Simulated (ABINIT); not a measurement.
# Bands of PbS along high-symmetry lines

PbS (space group Cmcm, No. 63); a = 4.160 Å, b = 11.983 Å and c = 4.279 Å. The plot shows bands calculated in ABINIT with the LDA functional (a plane-wave cutoff of 871 eV). Dots are the computed points. Zero is the top of the valence band.

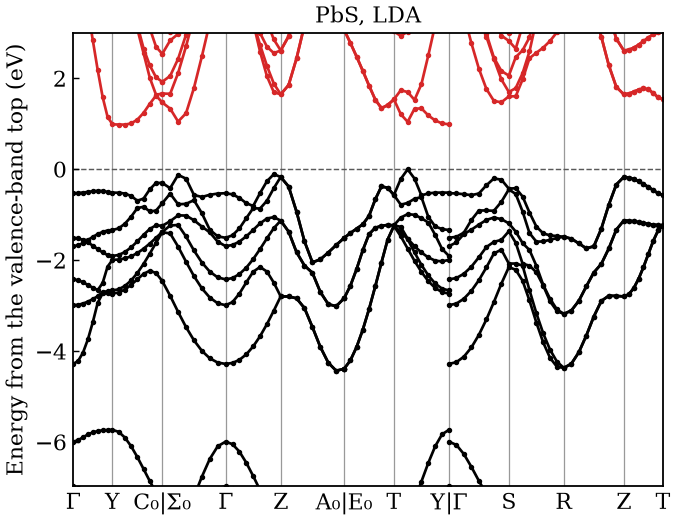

On the lines shown, the highest filled state is between T and Y (about 25 % of the way from T), the lowest empty one between Y and C₀ (about 25 % of the way from Y). The gap between them is 0.98 eV and indirect; the smallest vertical gap is 1.05 eV, between T and Y (about 25 % of the way from T). The uppermost set of filled bands, six in number, spans 4.4 eV on these lines. Gaps from LDA tend to fall short of measured ones, often by a third or more. Spin–orbit coupling is left out; with Pb in the crystal it would split and shift some of these bands, gaps included.

Wall times in the study that this comes from, which may hold more runs than are used here (ABINIT, LDA, PbS, 4 atoms, cutoff 32 Ha), all on 8 MPI ranks of Arm Neoverse V1, shared host:

| run | k-mesh | wall time |
| --- | --- | --- |
| SCF | 6×6×6 | 72 s |
| bands | – | 53 s |

Each time is that of one step. Some steps read the files of earlier runs, which need not all be listed here.
